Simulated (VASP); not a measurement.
Run report: KBr, single-point calculation

- system: KBr (Fm-3m, 2 atoms in the cell)
- method: DFT, plane waves, PAW, settings varied from a r2SCAN run (VASP 6.6.1)

The structure derives from an entry of the Crystallography Open Database. The geometry comes from this level: r2SCAN (a point of a series of strains).

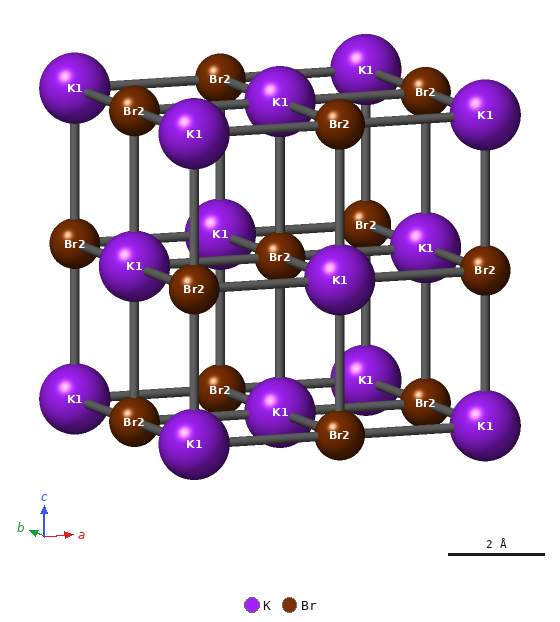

**Figure 1.** The structure as given in the input (ball-and-stick view of the cell 4 times as large as that of the calculation, set on its symmetry axes, seen slightly off an axis; atoms are numbered from 1 in the order of the input). An atom can appear more than once, as a periodic image. Near neighbours in the periodic cell (some may lie outside the picture): K has 6 Br at 3.30 Å; Br has 6 K at 3.30 Å.

### INCAR
```
ENCUT = 520.000000
SIGMA = 0.010000
EDIFF = 1.00e-07
METAGGA = R2SCAN
PREC = Accurate
IBRION = -1
ISIF = 2
ISMEAR = 0
NBANDS = 15
NELM = 120
NSW = 0
LASPH = .TRUE.
LCHARG = .FALSE.
LWAVE = .FALSE.
LREAL = .FALSE.
ALGO = Fast
```

### KPOINTS
```
KPOINTS created by Atomic Simulation Environment
0
Gamma
6 6 6
0 0 0
```

### POSCAR
```
K  Br
 1.0000000000000000
     0.0000000000000000    3.3024387009828682    3.3024387009828682
     3.3024387009828682    0.0000000000000000    3.3024387009828682
     3.3024387009828682    3.3024387009828682   -0.0000000000000000
 K   Br
   1   1
Cartesian
 -0.0000000000000000  0.0000000000000000 -0.0000000000000000
  3.3024387009828682  3.3024387009828682  3.3024387009828682
```

Machine: 1 CPU thread, shared host.

Launched with:
```bash
mpirun -np 1 vasp_std
```

### OSZICAR
```
N       E                     dE             d eps       ncg     rms          rms(c)
DAV:   1     0.855904765795E+02    0.85590E+02   -0.71264E+03   480   0.973E+02
DAV:   2    -0.199827602296E+02   -0.10557E+03   -0.96207E+02   635   0.242E+02
DAV:   3    -0.268009098969E+02   -0.68181E+01   -0.67673E+01   676   0.532E+01
DAV:   4    -0.270159070613E+02   -0.21500E+00   -0.21495E+00   686   0.890E+00
DAV:   5    -0.270176930673E+02   -0.17860E-02   -0.17859E-02   683   0.935E-01    0.294E+00
RMM:   6    -0.232507371652E+02    0.37670E+01   -0.93848E-01   544   0.799E+00    0.164E+00
RMM:   7    -0.232264743690E+02    0.24263E-01   -0.30810E-01   650   0.346E+00    0.817E-01
RMM:   8    -0.232392394533E+02   -0.12765E-01   -0.44617E-02   708   0.132E+00    0.654E-01
RMM:   9    -0.232467459310E+02   -0.75065E-02   -0.12834E-02   656   0.890E-01    0.162E-01
RMM:  10    -0.232483103889E+02   -0.15645E-02   -0.49057E-03   694   0.476E-01    0.134E-01
RMM:  11    -0.232485288323E+02   -0.21844E-03   -0.19892E-03   767   0.219E-01    0.540E-02
RMM:  12    -0.232485916716E+02   -0.62839E-04   -0.61728E-04   731   0.134E-01    0.268E-02
RMM:  13    -0.232486250001E+02   -0.33329E-04   -0.26095E-04   816   0.721E-02    0.130E-02
RMM:  14    -0.232486408979E+02   -0.15898E-04   -0.11868E-04   821   0.463E-02    0.929E-03
RMM:  15    -0.232486476457E+02   -0.67478E-05   -0.59065E-05   814   0.330E-02    0.448E-03
RMM:  16    -0.232486511286E+02   -0.34829E-05   -0.31292E-05   813   0.228E-02    0.187E-03
RMM:  17    -0.232486529117E+02   -0.17831E-05   -0.17008E-05   769   0.164E-02    0.853E-04
RMM:  18    -0.232486544951E+02   -0.15835E-05   -0.97324E-06   681   0.117E-02    0.111E-03
RMM:  19    -0.232486549533E+02   -0.45813E-06   -0.58453E-06   701   0.922E-03    0.512E-04
RMM:  20    -0.232486555073E+02   -0.55402E-06   -0.35004E-06   607   0.669E-03    0.232E-04
RMM:  21    -0.232486557600E+02   -0.25271E-06   -0.21557E-06   550   0.502E-03    0.143E-04
RMM:  22    -0.232486559248E+02   -0.16478E-06   -0.13572E-06   504   0.390E-03    0.157E-04
RMM:  23    -0.232486560213E+02   -0.96471E-07   -0.86014E-07   463   0.303E-03
   1 F= -.23248656E+02 E0= -.23248656E+02  d E =-.143624E-91
```

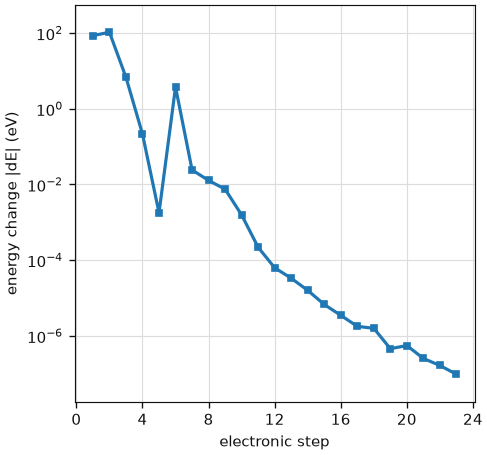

**Figure 2.** Convergence of the self-consistent field: energy change |dE| against the electronic step. It takes 23 electronic steps. The density is held fixed in the first few steps, and dE rises again when its update begins.

### Parts of OUTCAR
```
k-points           NKPTS =     16   k-points in BZ     NKDIM =     16   number of bands    NBANDS=     15

   NELECT =      16.0000    total number of electrons

   dimension x,y,z NGX =    36 NGY =   36 NGZ =   36
   dimension x,y,z NGXF=    72 NGYF=   72 NGZF=   72

  energy-cutoff  :      520.00
  volume of cell :       72.03
      direct lattice vectors                 reciprocal lattice vectors
     0.000000000  3.302438701  3.302438701    -0.151403264  0.151403264  0.151403264
     3.302438701  0.000000000  3.302438701     0.151403264 -0.151403264  0.151403264
     3.302438701  3.302438701  0.000000000     0.151403264  0.151403264 -0.151403264

 k-points in reciprocal lattice and weights: KPOINTS created by Atomic Simulation Env
   0.00000000  0.00000000  0.00000000       0.005
   0.16666667  0.00000000  0.00000000       0.037
   0.33333333  0.00000000  0.00000000       0.037
   0.50000000  0.00000000  0.00000000       0.019
   0.16666667  0.16666667  0.00000000       0.028
   0.33333333  0.16666667  0.00000000       0.111
   0.50000000  0.16666667  0.00000000       0.111
  -0.33333333  0.16666667  0.00000000       0.111
  -0.16666667  0.16666667  0.00000000       0.056
   0.33333333  0.33333333  0.00000000       0.028
   0.50000000  0.33333333  0.00000000       0.111
  -0.33333333  0.33333333  0.00000000       0.056
   0.50000000  0.50000000  0.00000000       0.014
   0.50000000  0.33333333  0.16666667       0.111
  -0.33333333  0.33333333  0.16666667       0.111
  -0.33333333  0.50000000  0.16666667       0.056

 E-fermi :  -2.0153

 k-point     1 :       0.0000    0.0000    0.0000
  band No.  band energies     occupation
      1     -31.0449      2.00000
      2     -14.8828      2.00000
      3     -13.7507      2.00000
      4     -13.7507      2.00000
      5     -13.7507      2.00000
      6      -2.1574      2.00000
      7      -2.1574      2.00000
      8      -2.1574      2.00000
      9       2.9157      0.00000
     10       6.0784      0.00000
     11       6.0784      0.00000
     12       6.0784      0.00000
     13       7.0577      0.00000
     14       7.0577      0.00000
     15       9.8899      0.00000

 k-point     2 :       0.1667    0.0000    0.0000
  band No.  band energies     occupation
      1     -31.0435      2.00000
      2     -14.9308      2.00000
      3     -13.7519      2.00000
      4     -13.7519      2.00000
      5     -13.6835      2.00000
      6      -2.5096      2.00000
      7      -2.2438      2.00000
      8      -2.2438      2.00000
      9       3.5650      0.00000
     10       5.8963      0.00000
     11       6.4168      0.00000
     12       6.4168      0.00000
     13       7.4251      0.00000
     14       7.4251      0.00000
     15      10.8779      0.00000

 k-point     3 :       0.3333    0.0000    0.0000
  band No.  band energies     occupation
      1     -31.0408      2.00000
      2     -15.0142      2.00000
      3     -13.7542      2.00000
      4     -13.7542      2.00000
      5     -13.5610      2.00000
      6      -3.0774      2.00000
      7      -2.4067      2.00000
      8      -2.4067      2.00000
      9       4.6333      0.00000
     10       6.1577      0.00000
     11       7.3256      0.00000
     12       7.3256      0.00000
     13       8.3480      0.00000
     14       8.3480      0.00000
     15      10.2204      0.00000

 k-point     4 :       0.5000    0.0000    0.0000
  band No.  band energies     occupation
      1     -31.0395      2.00000
      2     -15.0513      2.00000
      3     -13.7554      2.00000
      4     -13.7554      2.00000
      5     -13.5040      2.00000
      6      -3.3191      2.00000
      7      -2.4839      2.00000
      8      -2.4839      2.00000
      9       4.9710      0.00000
     10       6.7068      0.00000
     11       8.3704      0.00000
     12       8.3704      0.00000
     13       8.6491      0.00000
     14       8.6491      0.00000
     15       9.7459      0.00000

 k-point     5 :       0.1667    0.1667    0.0000
  band No.  band energies     occupation
      1     -31.0431      2.00000
      2     -14.9253      2.00000
      3     -13.7593      2.00000
      4     -13.7592      2.00000
      5     -13.6775      2.00000
      6      -2.5957      2.00000
      7      -2.2439      2.00000
      8      -2.2439      2.00000
      9       3.7160      0.00000
     10       5.3899      0.00000
     11       6.7891      0.00000
     12       6.7891      0.00000
     13       7.2670      0.00000
     14       7.7501      0.00000
     15      11.1544      0.00000

 k-point     6 :       0.3333    0.1667    0.0000
  band No.  band energies     occupation
      1     -31.0409      2.00000
      2     -14.9589      2.00000
      3     -13.7648      2.00000
      4     -13.7630      2.00000
      5     -13.6242      2.00000
      6      -2.9381      2.00000
      7      -2.4096      2.00000
      8      -2.3617      2.00000
      9       4.6545      0.00000
     10       5.2850      0.00000
     11       7.5195      0.00000
     12       7.6094      0.00000
     13       7.8754      0.00000
     14       8.3005      0.00000
     15      10.2363      0.00000

 k-point     7 :       0.5000    0.1667    0.0000
  band No.  band energies     occupation
      1     -31.0391      2.00000
      2     -14.9941      2.00000
      3     -13.7719      2.00000
      4     -13.7629      2.00000
      5     -13.5682      2.00000
      6      -3.1679      2.00000
      7      -2.5688      2.00000
      8      -2.4744      2.00000
      9       5.1642      0.00000
     10       6.2564      0.00000
     11       7.9271      0.00000
     12       8.1798      0.00000
     13       8.4968      0.00000
     14       8.6900      0.00000
     15       9.7134      0.00000

 k-point     8 :      -0.3333    0.1667    0.0000
  band No.  band energies     occupation
      1     -31.0395      2.00000
      2     -14.9986      2.00000
      3     -13.7785      2.00000
      4     -13.7555      2.00000
      5     -13.5611      2.00000
      6      -3.1303      2.00000
      7      -2.5336      2.00000
      8      -2.4752      2.00000
      9       5.1839      0.00000
     10       6.1517      0.00000
     11       7.6046      0.00000
     12       7.6664      0.00000
     13       8.2446      0.00000
     14       9.3130      0.00000
     15       9.7750      0.00000

 k-point     9 :      -0.1667    0.1667    0.0000
  band No.  band energies     occupation
      1     -31.0417      2.00000
      2     -14.9688      2.00000
      3     -13.7689      2.00000
      4     -13.7500      2.00000
      5     -13.6166      2.00000
      6      -2.8373      2.00000
      7      -2.3626      2.00000
      8      -2.3527      2.00000
      9       4.3660      0.00000
     10       5.6648      0.00000
     11       6.7227      0.00000
     12       7.2877      0.00000
     13       7.7182      0.00000
     14       8.2205      0.00000
     15      10.5263      0.00000

 k-point    10 :       0.3333    0.3333    0.0000
  band No.  band energies     occupation
      1     -31.0396      2.00000
      2     -14.8812      2.00000
      3     -13.7766      2.00000
      4     -13.7766      2.00000
      5     -13.7138      2.00000
      6      -2.9715      2.00000
      7      -2.3864      2.00000
      8      -2.3864      2.00000
      9       4.5266      0.00000
     10       5.1086      0.00000
     11       7.7544      0.00000
     12       8.1880      0.00000
     13       8.5319      0.00000
     14       8.5319      0.00000
     15       9.5878      0.00000

 k-point    11 :       0.5000    0.3333    0.0000
  band No.  band energies     occupation
      1     -31.0383      2.00000
      2     -14.8614      2.00000
      3     -13.8074      2.00000
      4     -13.7779      2.00000
      5     -13.7120      2.00000
      6      -2.9651      2.00000
      7      -2.5834      2.00000
      8      -2.4550      2.00000
      9       4.6431      0.00000
     10       6.0490      0.00000
     11       7.4718      0.00000
     12       8.2380      0.00000
     13       8.4564      0.00000
     14       9.0842      0.00000
     15       9.6015      0.00000

 k-point    12 :      -0.3333    0.3333    0.0000
  band No.  band energies     occupation
      1     -31.0382      2.00000
      2     -14.9240      2.00000
      3     -13.8125      2.00000
      4     -13.7674      2.00000
      5     -13.6276      2.00000
      6      -2.9411      2.00000
      7      -2.7717      2.00000
      8      -2.4988      2.00000
      9       5.3547      0.00000
     10       6.4631      0.00000
     11       7.2469      0.00000
     12       7.7720      0.00000
     13       8.3737      0.00000
     14       9.1505      0.00000
     15      10.1495      0.00000

 k-point    13 :       0.5000    0.5000    0.0000
  band No.  band energies     occupation
      1     -31.0379      2.00000
      2     -14.7806      2.00000
      3     -13.8379      2.00000
      4     -13.7854      2.00000
      5     -13.7854      2.00000
      6      -2.9787      2.00000
      7      -2.4451      2.00000
      8      -2.4451      2.00000
      9       4.2047      0.00000
     10       5.8642      0.00000
     11       7.9660      0.00000
     12       8.0472      0.00000
     13       8.4031      0.00000
     14       9.4010      0.00000
     15       9.4010      0.00000

 k-point    14 :       0.5000    0.3333    0.1667
  band No.  band energies     occupation
      1     -31.0391      2.00000
      2     -14.9366      2.00000
      3     -13.7885      2.00000
      4     -13.7706      2.00000
      5     -13.6288      2.00000
      6      -3.0124      2.00000
      7      -2.5329      2.00000
      8      -2.4963      2.00000
      9       5.2135      0.00000
     10       5.5732      0.00000
     11       7.4696      0.00000
     12       8.2796      0.00000
     13       8.4069      0.00000
     14       8.6293      0.00000
     15       9.7125      0.00000

 k-point    15 :      -0.3333    0.3333    0.1667
  band No.  band energies     occupation
      1     -31.0382      2.00000
      2     -14.9241      2.00000
      3     -13.7976      2.00000
      4     -13.7848      2.00000
      5     -13.6251      2.00000
      6      -2.9763      2.00000
      7      -2.6865      2.00000
      8      -2.5496      2.00000
      9       5.6017      0.00000
     10       5.9881      0.00000
     11       7.2562      0.00000
     12       7.8084      0.00000
     13       8.9464      0.00000
     14       9.3383      0.00000
     15       9.8040      0.00000

 k-point    16 :      -0.3333    0.5000    0.1667
  band No.  band energies     occupation
      1     -31.0379      2.00000
      2     -14.8526      2.00000
      3     -13.8247      2.00000
      4     -13.7984      2.00000
      5     -13.6867      2.00000
      6      -2.8706      2.00000
      7      -2.6253      2.00000
      8      -2.6080      2.00000
      9       4.9569      0.00000
     10       6.6064      0.00000
     11       6.7177      0.00000
     12       7.9387      0.00000
     13       8.6954      0.00000
     14       9.4226      0.00000
     15       9.9488      0.00000

  Total        0.0117021      0.0117021      0.0117021      0.0000000      0.0000000      0.0000000
  in kB        0.2602806      0.2602806      0.2602806      0.0000000      0.0000000      0.0000000
  external PRESSURE =       0.2602806 kB  Pullay stress =       0.0000000 kB

 POSITION                                       TOTAL-FORCE (eV/Angst)
 -----------------------------------------------------------------------------------
      0.00000      0.00000      0.00000         0.000000     -0.000000     -0.000000
      3.30244      3.30244      3.30244        -0.000000      0.000000      0.000000
 -----------------------------------------------------------------------------------
    total drift:                                0.000000      0.000000      0.000000

  FREE ENERGIE OF THE ION-ELECTRON SYSTEM (eV)
  ---------------------------------------------------
  free  energy   TOTEN  =       -23.2486560213 eV

  energy  without entropy=      -23.2486560213  energy(sigma->0) =      -23.24865602
```

### Results in brief

| quantity | value |
| --- | --- |
| outcome | converged |
| space group (tolerance 0.01 Å) | Fm-3m (225) |
| electrons treated | 16 |
| free energy | −23.2487 eV |
| Fermi energy | −2.015 eV |
| band gap | 5.07 eV |
| pressure | 0.03 GPa |
| largest force (length of the vector) | under 0.001 eV/Å |
| wall time | 2.5 min |
| peak memory | 0.21 GiB |

Settings chosen away from the usual ones: ALGO = Fast.

Hardware: one MPI rank of Intel Xeon Platinum 8488C. The machine was shared with other jobs.
